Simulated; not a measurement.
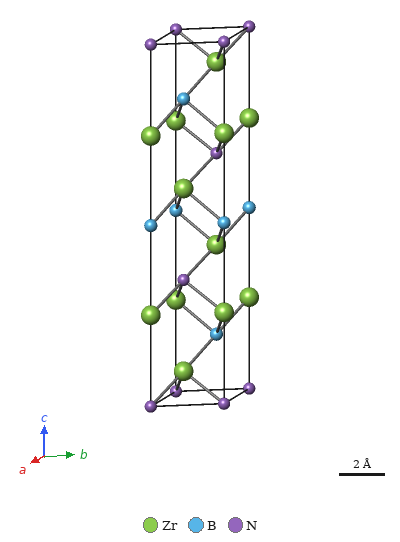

**Figure 1.** The input geometry (ball-and-stick view of the cell 3 times as large as that of the calculation, set on its symmetry axes, seen slightly off an axis). Near neighbours in the crystal (not all of them lie inside the picture): Zr has 3 B at 2.40 Å and 3 N at 2.35 Å; B has 6 Zr at 2.40 Å; N has 6 Zr at 2.35 Å.

## Single-point calculation of Zr2BN (charge +0.2)

Zr2BN (R-3m, 4 atoms in the cell, total charge +0.2), computed with DFT PBEsol, scalar-relativistic, plane waves, PAW, no spin polarisation.

The structure derives from a Materials Project entry. Figures and captions count atoms from 1; the log counts them from 0 in places.

**Input**
```yaml
crystal:
  lattice:
    - [1.6677790856, 0.962892704, 5.5354392023]
    - [-1.6677790856, 0.962892704, 5.5354392023]
    - [0.0, -1.925785408, 5.5354392023]
  atoms:
    - { symbol: Zr, position: [0.25246418, 0.25246418, 0.25246418] }
    - { symbol: Zr, position: [0.74753582, 0.74753582, 0.74753582] }
    - { symbol: B, position: [0.5, 0.5, 0.5] }
    - { symbol: "N", position: [0.0, 0.0, 0.0] }
total_charge: 0.2
basis:
  ecutwfc: 420
  fft_grid_basis: typed
kpoints:
  mp_grid: { grid: [12, 12, 12] }
hamiltonian:
  xc: pbesol
scf:
  occupations: { method: gaussian, width: 0.05 }
output:
  forces: true
  stress: true
  eigenvalues: true
  bader: true
  write_density: true
  volumetric_format: npy
```

Machine: 1 thread of Intel Xeon (Granite Rapids), 128 GiB of memory available, shared host.

Launch command:
```bash
dft run input.yaml --threads 1 --pin off --max-ram 2560MiB --backend cpu --events-out ev --progress --plain --runs-dir out
```

**Log**
```
Engine: dft, x86_64-unknown-linux-gnu
Pseudopotentials: kind: paw
Pseudopotential: Zr, paw, valence charge 12, recommended cutoff 420 eV (normal), Zr.paw
Pseudopotential: B, paw, valence charge 3, recommended cutoff 420 eV (normal), B.paw
Pseudopotential: N, paw, valence charge 5, recommended cutoff 420 eV (normal), N.paw
Functional definition: PBEsol
  exchange = pbesol_x
  correlation = pbesol_c
Crystal: 4 atoms, lattice volume = 53.336 Å³
Basis set: ecut = 420 eV, 1051 PW (Γ), exchange–correlation on 80×80×80 points (8 copies of the dense FFT grid, shifted against one another)
Bands: 20, of which v1, the nominal top of the filled ones, is band 16 counted from 1 (15 counted from 0)
Symmetry: 12 space group operations
Space group: R-3m (ITA 166), of the structure as read, at distance tolerance 3.8e-5 Å
k-points: 189 of 1728
Non-local potential: Zr, projectors of the file, l = 0: 3, l = 1: 2, l = 2: 2, l = 3: 2
Non-local potential: B, projectors of the file, l = 0: 2, l = 1: 2, l = 2: 1
Non-local potential: N, projectors of the file, l = 0: 2, l = 1: 2, l = 2: 1
PAW form: soft (Blöchl's): semilocal exchange-correlation on the pseudo side does not see the compensation charge
PAW frozen core: Zr, regenerated for the run's functional, and the local potential with it (the file was generated under x = pbe(κ = 0.804, μ = 0.2195149727645171), c = pbe(β = 0.06672455060314922))
PAW frozen core: B, regenerated for the run's functional, and the local potential with it (the file was generated under x = pbe(κ = 0.804, μ = 0.2195149727645171), c = pbe(β = 0.06672455060314922))
PAW frozen core: N, regenerated for the run's functional, and the local potential with it (the file was generated under x = pbe(κ = 0.804, μ = 0.2195149727645171), c = pbe(β = 0.06672455060314922))
PAW one-centre angular grid: Zr, 590 points (default); XC on 64 Gauss nodes
PAW one-centre angular grid: B, 110 points (default); XC on 64 Gauss nodes
PAW one-centre angular grid: N, 110 points (default); XC on 64 Gauss nodes
Initial density: superposition of atomic densities (neutral atoms scaled as one to the charged cell's electrons: chi_scale 0, normalization atom), corrected by the library's trained network
Initial wavefunctions: pseudopotential atomic-orbital guess
Functional: x = pbesol(κ = 0.804, μ = 0.12345679012345678), c = pbesol(β = 0.046)
SCF iter   1: F=—  HF=-8796.279440 eV  |F-HF|=—  |Δ(HF+E_count)|=         —  Δρ=1.34e-2  dr2=1.23e-1  ethr=1.77e-3  ⟨swp⟩=4.7  Hψ=15542  notcnv=0
preconditioner: auto → Kerker (q_TF=auto, 2.503 Å⁻¹)  [metal: Δε(μ)=0.002 eV  Ē_g=7.152 eV  σ=0.050 eV  W_gap=0.02  n_scr=16 (ndim 8)  ℏωp=20.2 eV  f_vac=0.000  D(μ)=0.96/eV (n_scr^D=2)]
SCF iter   2: F=—  HF=-8796.250397 eV  |F-HF|=—  |Δ(HF+E_count)|=   2.90e-2  Δρ=4.64e-3  dr2=1.21e-2  ethr=3.88e-4  ⟨swp⟩=2.5  Hψ=6906  notcnv=0  defer=9
SCF iter   3: F=—  HF=-8796.247591 eV  |F-HF|=—  |Δ(HF+E_count)|=   2.81e-3  Δρ=1.94e-3  dr2=1.94e-3  ethr=3.80e-5  ⟨swp⟩=2.9  Hψ=5697  notcnv=0  defer=9
SCF iter   4: F=—  HF=-8796.247104 eV  |F-HF|=—  |Δ(HF+E_count)|=   4.87e-4  Δρ=5.04e-4  dr2=1.37e-4  ethr=6.11e-6  ⟨swp⟩=2.9  Hψ=6724  notcnv=0  defer=9
SCF iter   5: F=—  HF=-8796.247077 eV  |F-HF|=—  |Δ(HF+E_count)|=   2.68e-5  Δρ=8.34e-5  dr2=3.52e-6  ethr=4.30e-7  ⟨swp⟩=2.0  Hψ=5037  notcnv=0  defer=9
SCF iter   6: F=—  HF=-8796.247090 eV  |F-HF|=—  |Δ(HF+E_count)|=   1.24e-5  Δρ=1.75e-5  dr2=1.52e-7  ethr=1.11e-8  ⟨swp⟩=2.8  Hψ=6702  notcnv=0  defer=9
SCF iter   7: F=-8796.247090 eV  HF=-8796.247090 eV  |F-HF|=2.81e-9  |Δ(HF+E_count)|=   8.79e-9  Δρ=2.82e-6  dr2=6.41e-9  ethr=3.14e-10  ⟨swp⟩=4.7  Hψ=12922  notcnv=0
SCF 1 converged in 7 iterations: F = -8796.247090 eV  dr2 = 6.41e-9
  greatest PAW one-centre occupation: 0.996 electrons in one spin orbital (limit 2), on the Zr atom at site 1 (counted from 0), in its partial waves of l = 0
```

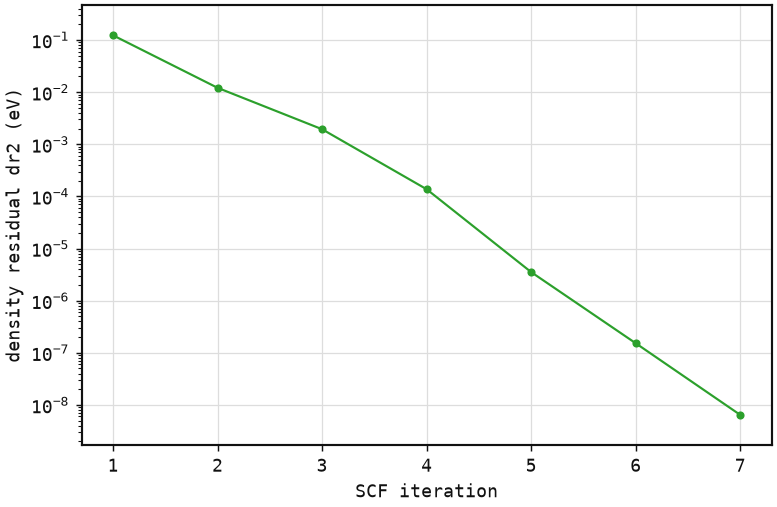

**Figure 2.** Convergence of the self-consistent field: density residual dr2 against the SCF iteration. The residual falls at every step.

```
SCF converged after 7 iterations
Free energy (F): -8796.247090 eV
Harris-Foulkes:  -8796.247090 eV  (|F-HF|=2.81e-9)
Internal energy: -8796.245937 eV  (E = F + TS)
E sigma→0 (E₀):  -8796.246513 eV
Entropy (-TS):   -0.001153 eV (-0.288 meV/atom)
Fermi energy:    14.362970 eV
--- Per-component energies (eV) ---
  E_band       = -121.894101
  E_kinetic    = 839.889043
  E_local      = -1305.493447  (includes V_loc(G=0)·N_el)
  E_nonlocal   = 216.952928
  E_hartree    = 401.995806
  E_xc         = -412.278053
  E_vxc        = -494.625736  (∫ρ·V_xc dr)
  E_paw        = -5996.214600  (= ΣΔE_a)
  E_vpaw       = -182.608764  (= ΣTr[D̂ρ^β])
  E_aug_tail   = 0.000121  (compensation charges beyond the density's cutoff)
  E_ewald      = -2541.471985
  E_core_change = 0.374251  (= ΣΔE_core)
  E_smearing   = -0.001153  (= −TS)
  E_closure    = 0.000000  (closes the sum)
  E_deformation_potential = 4.788504  (in the stress; not in F)
  Σ components = -8796.247090   (vs F -8796.247090, Δ=0.00e0)
--- Forces (eV/Å), atoms counted from 1 ---
  atom   1  Zr     0.00000000    -0.00000000     0.55493849
  atom   2  Zr     0.00000000     0.00000000    -0.55493849
  atom   3  B      0.00000000    -0.00000000     0.00000000
  atom   4  N      0.00000000     0.00000000     0.00000000
  max |Σ_I F_I| component: 1.11e-16 eV/Å
--- Stress (GPa, compression-positive) ---
       -1.406815       0.000000       0.000000
        0.000000      -1.406815       0.000000
        0.000000       0.000000       0.164467
  P = ⅓ Tr σ = -0.8831 GPa (-8.831 kbar)
--- Band table (eV; the first three rows and the last of 189) ---
  k-point 0: bands = ["-33.7908", "-33.7020", "-12.3613", "-11.6075", "-11.6075", "-11.5713", "-11.5379", "-11.5379", "0.2437", "7.7724", "8.8216", "10.7271", "10.7271", "14.8178", "15.2222", "15.3998", "15.3998", "15.6548", "15.6548", "17.0285"]
  k-point 1: bands = ["-33.7851", "-33.6992", "-12.3404", "-11.6494", "-11.6163", "-11.5845", "-11.5757", "-11.5478", "0.2894", "7.7160", "8.9848", "10.7638", "10.8116", "14.2339", "14.6604", "14.9615", "15.2454", "16.0495", "16.0887", "17.3380"]
  k-point 2: bands = ["-33.7689", "-33.6918", "-12.2815", "-11.7616", "-11.7071", "-11.6401", "-11.5928", "-11.5750", "0.4011", "7.6764", "9.3745", "10.8486", "10.8959", "13.2884", "13.8100", "14.5234", "15.1832", "16.6640", "16.6914", "17.6060"]
  k-point 188: bands = ["-33.7587", "-33.7345", "-12.0745", "-11.8865", "-11.5810", "-11.5810", "-11.5648", "-11.5648", "0.3787", "6.9110", "10.9947", "10.9947", "11.0515", "11.9882", "13.9508", "13.9508", "16.4526", "16.7190", "16.7190", "16.7323"]
--- Bader charges: 4 sites ---
  site symbol  charge [e]  shift [e]
     0     Zr      1.7859     0.0011
     1     Zr      1.7860     0.0011
     2      B     -1.6697     0.0013
     3      N     -1.7022     0.0009
  estimated error of the sums over rays = 7.8e-4 e
```

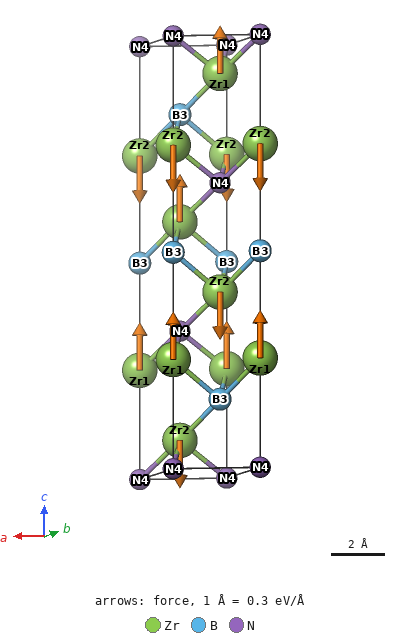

**Figure 3.** Forces on the atoms as orange arrows (ball-and-stick view of the cell 3 times as large as that of the calculation, set on its symmetry axes, seen at an oblique angle; atoms are numbered from 1 in the order of the input). The largest act on Zr1, Zr2 (0.55 eV/Å). The geometry is not a stationary point of this energy.

**Results in brief**

```json
{"quantity": "outcome", "value": "converged"}
{"quantity": "space group (tolerance 0.01 Å)", "value": "R-3m (166)"}
{"quantity": "electrons treated", "value": "31.800"}
{"quantity": "free energy", "value": "−8796.2471 eV"}
{"quantity": "Fermi energy", "value": "14.363 eV"}
{"quantity": "gap on the k-point mesh", "value": "none (metallic)"}
{"quantity": "pressure", "value": "−0.88 GPa"}
{"quantity": "largest force (length of the vector)", "value": "0.555 eV/Å"}
{"quantity": "wall time", "value": "28 s"}
{"quantity": "peak memory", "value": "0.54 GiB"}
```
